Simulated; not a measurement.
**C₄H₈BF: one molecule under many settings**

Aim: run C₄H₈BF under a spread of inputs, and see what each costs and gives.

Method: the settings change from run to run; program: unnamed code, Gaussian basis.

## Step 1: The relaxed structure

The geometry comes from an earlier relaxation with PBE0-D4 in a triple-zeta def2 set; it is a stationary point, not always the lowest conformer.

SMILES `C=CCB(C)F`, 14 atoms, charge 0, spin multiplicity 1.

Atoms are counted from 1 here; the program's logs count them from 0.

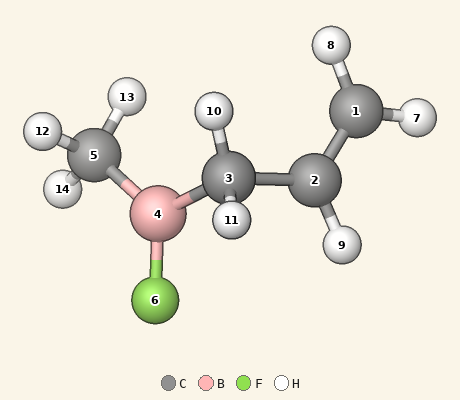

The geometry (carbon grey, boron pink, fluorine green, hydrogen white); atoms are numbered from 1 in the order of the file.

As a file:

```xyz
14
charge 0, multiplicity 1
C    -0.2066   -2.2143   -0.3437
C    -0.3447   -1.3255    0.6323
C     0.5711   -0.1658    0.8814
B    -0.1973    1.1253    0.4044
C     0.0528    1.8479   -0.9541
F    -1.1425    1.5979    1.2215
H    -0.9256   -3.0123   -0.4859
H     0.6360   -2.1807   -1.0277
H    -1.2076   -1.3983    1.2911
H     1.5067   -0.3006    0.3338
H     0.7943   -0.0917    1.9516
H     0.9901    2.4146   -0.8834
H     0.1998    1.1282   -1.7643
H    -0.7396    2.5460   -1.2282
```

## Step 2: BHLYP/6-31++G**

Set apart from the defaults: atoms shaken by 0.15 Å, D4 dispersion.

File in.yaml:

```yaml
crystal:
  periodic: [false, false, false]
  atoms:
    - {symbol: C, position_ang: [-0.060967, -2.235497, -0.285887]}
    - {symbol: C, position_ang: [-0.459650, -1.408885, 0.820146]}
    - {symbol: C, position_ang: [0.514830, 0.119122, 0.883277]}
    - {symbol: B, position_ang: [-0.097150, 1.305913, 0.322303]}
    - {symbol: C, position_ang: [-0.050774, 1.884217, -0.709938]}
    - {symbol: F, position_ang: [-1.276288, 1.535111, 1.181724]}
    - {symbol: H, position_ang: [-1.063667, -3.048690, -0.507319]}
    - {symbol: H, position_ang: [0.795714, -1.995765, -1.125047]}
    - {symbol: H, position_ang: [-1.299860, -1.489732, 1.148425]}
    - {symbol: H, position_ang: [1.782043, -0.456462, 0.210730]}
    - {symbol: H, position_ang: [0.625733, 0.078123, 1.736708]}
    - {symbol: H, position_ang: [1.261623, 2.469258, -0.733126]}
    - {symbol: H, position_ang: [0.208659, 1.246315, -1.708959]}
    - {symbol: H, position_ang: [-0.755625, 2.734558, -1.253178]}
basis:
  gaussian: {orbitals: "6-31++G**"}
hamiltonian: {xc: {name: BHLYP}, dispersion: d4}
```

The run is started by

```console
$ dft run in.yaml --threads 4 --pin off --events-out ev --progress --plain --max-ram 10444MiB
```

Log:

```text
Functional definition: BHLYP
  name "BHLYP"
  cite "Becke, J. Chem. Phys. 98, 1372 (1993) doi:10.1063/1.464304"
  cite "Becke, Phys. Rev. A 38, 3098 (1988) doi:10.1103/PhysRevA.38.3098"
  cite "Lee, Yang & Parr, Phys. Rev. B 37, 785 (1988) doi:10.1103/PhysRevB.37.785"
  parameter a = 0.5
  exchange = (1 - a)*b88_x + a*exact_x
  correlation = lyp_c
1725 factors; their error is unknown
mean field evaluation 1: about -7642.5761 eV, gradient 7.4e1 eV
mean field evaluation 2: about -7639.3253 eV, gradient 8.1e1 eV
mean field evaluation 4: about -7657.0169 eV, gradient 6.7e0 eV
mean field evaluation 8: about -7657.1247 eV, gradient 9.0e-2 eV
mean field evaluation 16: about -7657.1118 eV, gradient 2.7e-4 eV
mean field -7657.11181873 eV, -281.3936691616 hartree, gradient 2.6e-5 eV, S^2 0.000000; 0 other end points of the search recorded, 0 dependent functions left out
reference -7657.11208340 eV, -281.3936788880 hartree; 23, 23 occupied and 139, 139 virtual orbitals, 1725 factors
Total energy: -7657.43707974 eV, -281.4056222830 hartree
```

It took 1.5 s on 4 threads of Intel Xeon Platinum 8488C, shared host; peak memory 0.33 GiB.

## Step 3: r2SCAN0/ANO-RCC-VTZP

This run has unrestricted orbitals, a grid of angular degree 47.

File in.yaml:

```yaml
crystal:
  periodic: [false, false, false]
  atoms:
    - {symbol: C, position_ang: [-0.206599, -2.214275, -0.343716]}
    - {symbol: C, position_ang: [-0.344744, -1.325495, 0.632297]}
    - {symbol: C, position_ang: [0.571116, -0.165797, 0.881448]}
    - {symbol: B, position_ang: [-0.197339, 1.125313, 0.404435]}
    - {symbol: C, position_ang: [0.052775, 1.847886, -0.954140]}
    - {symbol: F, position_ang: [-1.142537, 1.597918, 1.221518]}
    - {symbol: H, position_ang: [-0.925648, -3.012279, -0.485898]}
    - {symbol: H, position_ang: [0.636013, -2.180663, -1.027715]}
    - {symbol: H, position_ang: [-1.207559, -1.398337, 1.291130]}
    - {symbol: H, position_ang: [1.506711, -0.300602, 0.333798]}
    - {symbol: H, position_ang: [0.794338, -0.091730, 1.951576]}
    - {symbol: H, position_ang: [0.990109, 2.414613, -0.883406]}
    - {symbol: H, position_ang: [0.199793, 1.128250, -1.764331]}
    - {symbol: H, position_ang: [-0.739632, 2.545999, -1.228197]}
basis:
  gaussian: {orbitals: ANO-RCC-VTZP, final_grid: {core_spheres: 20, valence_spheres: 16, degree: 47}}
magnetization: {spin_polarized: true, initial_magnetization: 0}
hamiltonian: {xc: {name: r2SCAN0}}
output: {forces: true}
```

The command is unchanged.

Log, cut to the lines that bear on the results:

```text
Functional definition: r2SCAN0
  name "r2SCAN0"
  cite "Bursch, Neugebauer, Ehlert & Grimme, J. Chem. Phys. 156, 134105 (2022) doi:10.1063/5.0086040"
  cite "Furness, Kaplan, Ning, Perdew & Sun, J. Phys. Chem. Lett. 11, 8208 (2020) doi:10.1021/acs.jpclett.0c02405"
  cite "Furness, Kaplan, Ning, Perdew & Sun, J. Phys. Chem. Lett. 11, 9248 (2020) doi:10.1021/acs.jpclett.0c03077"
  parent r2scan
[...]
1845 factors; their error is unknown
[...]
mean field -7675.64710438 eV, -282.0748283455 hartree, gradient 4.5e-5 eV, S^2 0.000000; 0 other end points of the search recorded, 0 dependent functions left out
[...]
reference -7675.64712402 eV, -282.0748290671 hartree; 23, 23 occupied and 269, 269 virtual orbitals, 1845 factors
Total energy: -7675.64712402 eV, -282.0748290671 hartree
Relativity: scalar
[...]
Atom 4 at     0.052775     1.847886    -0.954140 Å, force     0.013276     0.037836    -0.064270 eV/Å
Atom 5 at    -1.142537     1.597918     1.221518 Å, force     0.187892    -0.106171    -0.160832 eV/Å
Atom 6 at    -0.925648    -3.012279    -0.485898 Å, force     0.125454     0.153824     0.035382 eV/Å
Atom 7 at     0.636013    -2.180663    -1.027715 Å, force    -0.146364     0.002708     0.132226 eV/Å
Atom 8 at    -1.207559    -1.398337     1.291130 Å, force     0.152189     0.011893    -0.116454 eV/Å
Atom 9 at     1.506711    -0.300602     0.333798 Å, force    -0.159581     0.014260     0.085770 eV/Å
Atom 10 at     0.794338    -0.091730     1.951576 Å, force    -0.044200    -0.014156    -0.172226 eV/Å
Atom 11 at     0.990109     2.414613    -0.883406 Å, force    -0.154997    -0.096212    -0.011762 eV/Å
Atom 12 at     0.199793     1.128250    -1.764331 Å, force    -0.019899     0.123431     0.139737 eV/Å
Atom 13 at    -0.739632     2.545999    -1.228197 Å, force     0.137572    -0.120768     0.050999 eV/Å
Dipole moment:     0.210752    -0.028818    -0.136988 e Å
```

It took 18 s on 4 threads of Intel Xeon Platinum 8488C, shared host; peak memory 1.6 GiB.

Largest force 0.269 eV/Å, dipole 1.22 D, ⟨S²⟩ 0.000.

## Step 4: wB97X-V/aug-pcseg-2

This run has charge +1, multiplicity 2.

in.yaml, as its differences from that of step 3:

```diff
@@ -18,5 +18,6 @@
 basis:
-  gaussian: {orbitals: ANO-RCC-VTZP, final_grid: {core_spheres: 20, valence_spheres: 16, degree: 47}}
-magnetization: {spin_polarized: true, initial_magnetization: 0}
-hamiltonian: {xc: {name: r2SCAN0}}
+  gaussian: {orbitals: aug-pcseg-2}
+total_charge: 1
+magnetization: {spin_polarized: true, initial_magnetization: 1}
+hamiltonian: {xc: {name: wB97X-V}}
 output: {forces: true}
```

The command is unchanged.

Log, cut to the lines that bear on the results:

```text
Functional definition: wB97X-V
  name "wB97X-V"
  cite "Mardirossian & Head-Gordon, Phys. Chem. Chem. Phys. 16, 9904 (2014) doi:10.1039/C3CP54374A"
  cite "Becke, J. Chem. Phys. 107, 8554 (1997) doi:10.1063/1.475007"
  cite "Vydrov & Van Voorhis, J. Chem. Phys. 133, 244103 (2010) doi:10.1063/1.3521275"
[...]
      + integral(e_c_pw_opposite_spin*poly(b97_u_opposite, cos0, cos1)) + vv10(b, c)
1695 factors; their error is unknown
813 factors; integrals over basis functions are off by at most 2.4e-5 eV
[...]
mean field -7664.33646700 eV, -281.6591700884 hartree, gradient 7.2e-5 eV, S^2 0.757790; 0 other end points of the search recorded, 0 dependent functions left out
[...]
reference -7664.33646437 eV, -281.6591699916 hartree; 23, 22 occupied and 437, 438 virtual orbitals, 1695 factors
Total energy: -7664.33646437 eV, -281.6591699916 hartree
[...]
Atom 4 at     0.052775     1.847886    -0.954140 Å, force     0.407845    -0.349979    -0.012141 eV/Å
Atom 5 at    -1.142537     1.597918     1.221518 Å, force     0.706166    -0.673114    -0.243878 eV/Å
Atom 6 at    -0.925648    -3.012279    -0.485898 Å, force     0.004807    -0.133650     0.061452 eV/Å
Atom 7 at     0.636013    -2.180663    -1.027715 Å, force    -0.009340     0.045601    -0.092242 eV/Å
Atom 8 at    -1.207559    -1.398337     1.291130 Å, force    -0.047892    -0.010826     0.031890 eV/Å
Atom 9 at     1.506711    -0.300602     0.333798 Å, force    -0.071731     0.200939    -0.171510 eV/Å
Atom 10 at     0.794338    -0.091730     1.951576 Å, force    -0.405074     0.425816     0.167529 eV/Å
Atom 11 at     0.990109     2.414613    -0.883406 Å, force     0.017768     0.002673    -0.026266 eV/Å
Atom 12 at     0.199793     1.128250    -1.764331 Å, force     0.050678     0.014139    -0.076489 eV/Å
Atom 13 at    -0.739632     2.545999    -1.228197 Å, force    -0.057266    -0.061049     0.189597 eV/Å
Dipole moment:     0.310139    -1.130880    -0.229167 e Å
```

Run time: 37 s. Hardware: 4 threads of Intel Xeon Platinum 8488C, shared host; peak memory 3.4 GiB.

Largest force 5.337 eV/Å, ⟨S²⟩ 0.758.

## Step 5: B2PLYP/6-31G*

Options: atoms shaken by 0.03 Å.

File in.yaml:

```yaml
crystal:
  periodic: [false, false, false]
  atoms:
    - {symbol: C, position_ang: [-0.190814, -2.202594, -0.316623]}
    - {symbol: C, position_ang: [-0.333068, -1.343489, 0.589559]}
    - {symbol: C, position_ang: [0.544831, -0.146874, 0.859580]}
    - {symbol: B, position_ang: [-0.275931, 1.102635, 0.432812]}
    - {symbol: C, position_ang: [0.081999, 1.772199, -0.941960]}
    - {symbol: F, position_ang: [-1.157879, 1.610315, 1.232648]}
    - {symbol: H, position_ang: [-0.908954, -3.016376, -0.490894]}
    - {symbol: H, position_ang: [0.621329, -2.195498, -0.977373]}
    - {symbol: H, position_ang: [-1.196467, -1.386843, 1.303878]}
    - {symbol: H, position_ang: [1.526668, -0.320340, 0.280712]}
    - {symbol: H, position_ang: [0.784498, -0.074627, 1.978411]}
    - {symbol: H, position_ang: [1.010988, 2.453320, -0.817596]}
    - {symbol: H, position_ang: [0.245864, 1.115448, -1.792450]}
    - {symbol: H, position_ang: [-0.759136, 2.603942, -1.240466]}
basis:
  gaussian: {orbitals: "6-31G*"}
hamiltonian: {xc: {name: B2PLYP}}
```

Same command.

Log, cut to the lines that bear on the results:

```text
Functional definition: B2PLYP
  name "B2PLYP"
  cite "Grimme, J. Chem. Phys. 124, 034108 (2006) doi:10.1063/1.2148954"
  cite "Becke, Phys. Rev. A 38, 3098 (1988) doi:10.1103/PhysRevA.38.3098"
  cite "Lee, Yang & Parr, Phys. Rev. B 37, 785 (1988) doi:10.1103/PhysRevB.37.785"
[...]
1094 factors; integrals over basis functions are off by at most 7.6e-4 eV
[...]
mean field -7656.93733513 eV, -281.3872570074 hartree, gradient 2.7e-6 eV, S^2 0.000000; 0 other end points of the search recorded, 0 dependent functions left out
6 core orbitals not correlated: weight in the atoms' cores, before any rotation towards them, 1.000 or more for the frozen orbitals, at most 0.000 for the correlated occupied ones
reference -7656.93746890 eV, -281.3872619233 hartree; 17, 17 occupied and 83, 83 virtual orbitals, 1094 factors
second order -25.19664150 eV of doubles, -0.00000000 eV of singles
Total energy: -7663.74056210 eV, -281.6372709873 hartree
```

Run time: 1.2 s. Hardware: 4 threads of Intel Xeon Platinum 8488C, shared host.

## Step 6: wPBEh/6-31G*

Set apart from the defaults: charge +1, multiplicity 2, atoms shaken by 0.08 Å, finite nuclei, a point charge of 1.00 e beside it, high accuracy.

File in.yaml:

```yaml
crystal:
  periodic: [false, false, false]
  atoms:
    - {symbol: C, position_ang: [-0.311275, -2.135044, -0.366166]}
    - {symbol: C, position_ang: [-0.366240, -1.300033, 0.537190]}
    - {symbol: C, position_ang: [0.535125, -0.172226, 0.971028]}
    - {symbol: B, position_ang: [-0.191493, 1.061613, 0.385047]}
    - {symbol: C, position_ang: [0.008425, 1.729676, -0.918652]}
    - {symbol: F, position_ang: [-1.190028, 1.721658, 1.171290]}
    - {symbol: H, position_ang: [-0.880963, -3.228747, -0.490544]}
    - {symbol: H, position_ang: [0.710752, -2.285211, -1.024582]}
    - {symbol: H, position_ang: [-1.212664, -1.390781, 1.289165]}
    - {symbol: H, position_ang: [1.569782, -0.376354, 0.233998]}
    - {symbol: H, position_ang: [0.796616, -0.125922, 1.797818]}
    - {symbol: H, position_ang: [0.959579, 2.499058, -0.703448]}
    - {symbol: H, position_ang: [0.438089, 1.058464, -1.766268]}
    - {symbol: H, position_ang: [-0.740463, 2.551867, -1.347244]}
basis:
  gaussian: {orbitals: "6-31G*", nuclear_model: gaussian, point_charges: [{charge: 1.00, position_ang: [5.825, 0.665, 0.354]}]}
total_charge: 1
magnetization: {spin_polarized: true, initial_magnetization: 1}
hamiltonian: {xc: {name: wPBEh}}
accuracy: high
output: {forces: true}
```

Same command.

Log, cut to the lines that bear on the results:

```text
Functional definition: wPBEh
  name "wPBEh"
  cite "Heyd, Scuseria & Ernzerhof, J. Chem. Phys. 118, 8207 (2003) doi:10.1063/1.1564060"
  cite "Krukau, Vydrov, Izmaylov & Scuseria, J. Chem. Phys. 125, 224106 (2006) doi:10.1063/1.2404663"
  cite "Heyd & Scuseria, J. Chem. Phys. 120, 7274 (2004) doi:10.1063/1.1668634"
  cite "Ernzerhof & Perdew, J. Chem. Phys. 109, 3313 (1998) doi:10.1063/1.476928"
  cite "Perdew, Burke & Ernzerhof, Phys. Rev. Lett. 77, 3865 (1996) doi:10.1103/PhysRevLett.77.3865"
  parent pbe
[...]
2544 factors; integrals over basis functions are off by at most 3.2e-9 eV
113 factors; integrals over basis functions are off by at most 1.7e-9 eV
[...]
mean field -7648.64019461 eV, -281.0823427175 hartree, gradient 3.6e-8 eV, S^2 0.756004; 3 other end points of the search recorded, 0 dependent functions left out
[...]
Atom 4 at     0.008425     1.729676    -0.918652 Å, force     2.934866     3.085496    -3.990901 eV/Å
Atom 5 at    -1.190028     1.721658     1.171290 Å, force     2.750964    -2.388698    -1.119781 eV/Å
Atom 6 at    -0.880963    -3.228747    -0.490544 Å, force     0.863845     3.416699     0.730373 eV/Å
Atom 7 at     0.710752    -2.285211    -1.024582 Å, force    -2.744027     1.055299     1.033842 eV/Å
Atom 8 at    -1.212664    -1.390781     1.289165 Å, force     0.528122     0.167148    -0.990193 eV/Å
Atom 9 at     1.569782    -0.376354     0.233998 Å, force    -2.655332     1.081104     2.060277 eV/Å
Atom 10 at     0.796616    -0.125922     1.797818 Å, force     3.753266     0.871119    15.044189 eV/Å
Atom 11 at     0.959579     2.499058    -0.703448 Å, force    -1.955738    -1.863841    -0.343264 eV/Å
Atom 12 at     0.438089     1.058464    -1.766268 Å, force    -0.814787     1.134694     1.251565 eV/Å
Atom 13 at    -0.740463     2.551867    -1.347244 Å, force     1.080398    -2.223530     1.175691 eV/Å
Dipole moment:     0.190474    -1.076571    -0.289641 e Å
```

Run time: 6.5 s. Hardware: 4 threads of Intel Xeon Platinum 8488C, shared host; peak memory 0.67 GiB.

Largest force 18.798 eV/Å, ⟨S²⟩ 0.756.

## Step 7: LC-wPBE/def2-mTZVPP

Options: high accuracy.

File in.yaml:

```yaml
crystal:
  periodic: [false, false, false]
  atoms:
    - {symbol: C, position_ang: [-0.206599, -2.214275, -0.343716]}
    - {symbol: C, position_ang: [-0.344744, -1.325495, 0.632297]}
    - {symbol: C, position_ang: [0.571116, -0.165797, 0.881448]}
    - {symbol: B, position_ang: [-0.197339, 1.125313, 0.404435]}
    - {symbol: C, position_ang: [0.052775, 1.847886, -0.954140]}
    - {symbol: F, position_ang: [-1.142537, 1.597918, 1.221518]}
    - {symbol: H, position_ang: [-0.925648, -3.012279, -0.485898]}
    - {symbol: H, position_ang: [0.636013, -2.180663, -1.027715]}
    - {symbol: H, position_ang: [-1.207559, -1.398337, 1.291130]}
    - {symbol: H, position_ang: [1.506711, -0.300602, 0.333798]}
    - {symbol: H, position_ang: [0.794338, -0.091730, 1.951576]}
    - {symbol: H, position_ang: [0.990109, 2.414613, -0.883406]}
    - {symbol: H, position_ang: [0.199793, 1.128250, -1.764331]}
    - {symbol: H, position_ang: [-0.739632, 2.545999, -1.228197]}
basis:
  gaussian: {orbitals: def2-mTZVPP}
hamiltonian: {xc: {name: LC-wPBE}}
accuracy: high
```

Launched as before.

Log, cut to the lines that bear on the results:

```text
Functional definition: LC-wPBE
  name "LC-wPBE"
  cite "Vydrov & Scuseria, J. Chem. Phys. 125, 234109 (2006) doi:10.1063/1.2409292"
  cite "Heyd & Scuseria, J. Chem. Phys. 120, 7274 (2004) doi:10.1063/1.1668634"
  cite "Ernzerhof & Perdew, J. Chem. Phys. 109, 3313 (1998) doi:10.1063/1.476928"
  cite "Perdew, Burke & Ernzerhof, Phys. Rev. Lett. 77, 3865 (1996) doi:10.1103/PhysRevLett.77.3865"
  parent pbe
[...]
3606 factors; integrals over basis functions are off by at most 2.2e-8 eV
773 factors; integrals over basis functions are off by at most 2.7e-9 eV
[...]
mean field -7670.97273482 eV, -281.9030484324 hartree, gradient 4.2e-8 eV, S^2 0.000000; 0 other end points of the search recorded, 0 dependent functions left out
reference -7670.97273482 eV, -281.9030484325 hartree; 23, 23 occupied and 136, 136 virtual orbitals, 3606 factors
Total energy: -7670.97273482 eV, -281.9030484325 hartree
```

Wall time 4.3 s (4 threads of Intel Xeon Platinum 8488C, shared host); peak memory 0.85 GiB.

## Step 8: wB97M-V/aug-cc-pVTZ

This run has density fitting with cc-pVTZ-jkfit, relativity set to scalar, the search for lower states set to full.

in.yaml, as its differences from that of step 7:

```diff
@@ -18,4 +18,5 @@
 basis:
-  gaussian: {orbitals: def2-mTZVPP}
-hamiltonian: {xc: {name: LC-wPBE}}
-accuracy: high
+  gaussian: {orbitals: aug-cc-pVTZ, fitting: {mean_field: cc-pVTZ-jkfit}}
+hamiltonian: {xc: {name: wB97M-V}, pseudopotentials: {relativity: scalar}}
+scf: {lower_state_search: full}
+output: {forces: true}
```

The command is unchanged.

Log, cut to the lines that bear on the results:

```text
Functional definition: wB97M-V
  name "wB97M-V"
  cite "Mardirossian & Head-Gordon, J. Chem. Phys. 144, 214110 (2016) doi:10.1063/1.4952647"
  cite "Becke, J. Chem. Phys. 107, 8554 (1997) doi:10.1063/1.475007"
  cite "Vydrov & Van Voorhis, J. Chem. Phys. 133, 244103 (2010) doi:10.1063/1.3521275"
  # Of w^i u^j: cxij and so on, Table III.
[...]
  gx(w, u) = 1 - cx + cx01*u + cx10*w
  gss(w, u) = css00 + css04*u^4 + css10*w + css20*w^2 + css43*w^4*u^3
  gos(w, u) = cos00 + cos10*w + (cos20 + cos21*u)*w^2 + (cos60 + cos61*u)*w^6
[...]
      + integral(e_c_pw_mod_opposite_spin*gos(b97_w_opposite, b97_u_opposite)) + vv10(b, c)
714 factors; integrals over basis functions are off by at most 8.3e-1 eV
714 factors; integrals over basis functions are off by at most 4.3e-3 eV
[...]
Atom 4 at     0.052775     1.847886    -0.954140 Å, force     0.019790     0.073127    -0.109996 eV/Å
Atom 5 at    -1.142537     1.597918     1.221518 Å, force    -0.147942     0.063458     0.124260 eV/Å
Atom 6 at    -0.925648    -3.012279    -0.485898 Å, force     0.059998     0.083857     0.020055 eV/Å
Atom 7 at     0.636013    -2.180663    -1.027715 Å, force    -0.062552     0.011835     0.071592 eV/Å
Atom 8 at    -1.207559    -1.398337     1.291130 Å, force     0.076611    -0.006866    -0.065497 eV/Å
Atom 9 at     1.506711    -0.300602     0.333798 Å, force    -0.068791     0.005145     0.035548 eV/Å
Atom 10 at     0.794338    -0.091730     1.951576 Å, force    -0.018000    -0.015549    -0.097462 eV/Å
Atom 11 at     0.990109     2.414613    -0.883406 Å, force    -0.074447    -0.050247     0.001605 eV/Å
Atom 12 at     0.199793     1.128250    -1.764331 Å, force    -0.013384     0.049227     0.067308 eV/Å
Atom 13 at    -0.739632     2.545999    -1.228197 Å, force     0.062031    -0.059370     0.024047 eV/Å
Dipole moment:     0.202674    -0.024295    -0.129475 e Å
```

Wall time 17 s (4 threads of Intel Xeon Platinum 8488C, shared host); peak memory 2.2 GiB.

Largest force 0.288 eV/Å, dipole 1.16 D.

(Part 1 of 2 ends here.)
